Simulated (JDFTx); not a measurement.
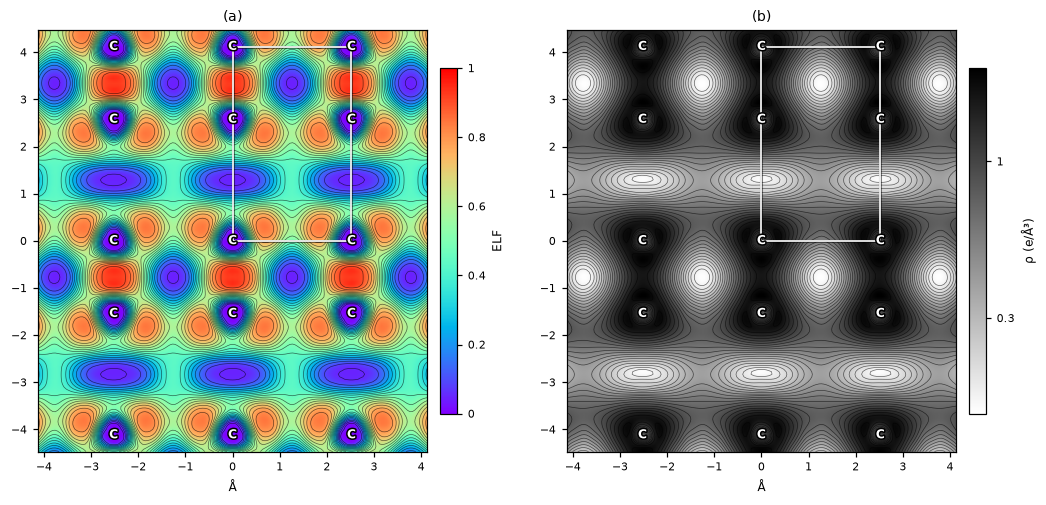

Figure. C. (a) electron localisation function; (b) valence electron density on the (010) plane of the conventional cell.

Space group P6₃/mmc; computed pressure about 3 GPa in this cell.

Method: Kohn-Sham DFT of a periodic cell, PBE, PseudoDojo-SR-PBE-0.5-standard in JDFTx.

The density is the valence pseudo-density of a pseudopotential calculation; it isn't the true density close to the nuclei.

What does the map show?

- Atoms in the plane: C.
- Atoms just off the plane (C, 0.7 Å away) can leave unmarked features too.
- C–C (1.54 Å): ρ at the midpoint is about 1.6 e/Å³; the ELF peaks at about 0.95 between the atoms (a covalent bond).
- Between the atoms the lowest density in this plane is 0.14 e/Å³.

Does the calculation make it a metal, or give it a gap?

It is gapped, with a Kohn–Sham gap of 4.3 eV on the k-point mesh, an upper bound to the gap of this method.

The PBE single point behind this (4 atoms in its input) took 13 s of wall time on one thread of Arm Neoverse V1. The command was `jdftx -c 1 -i C.in -o C.out`. The host was shared with other jobs.
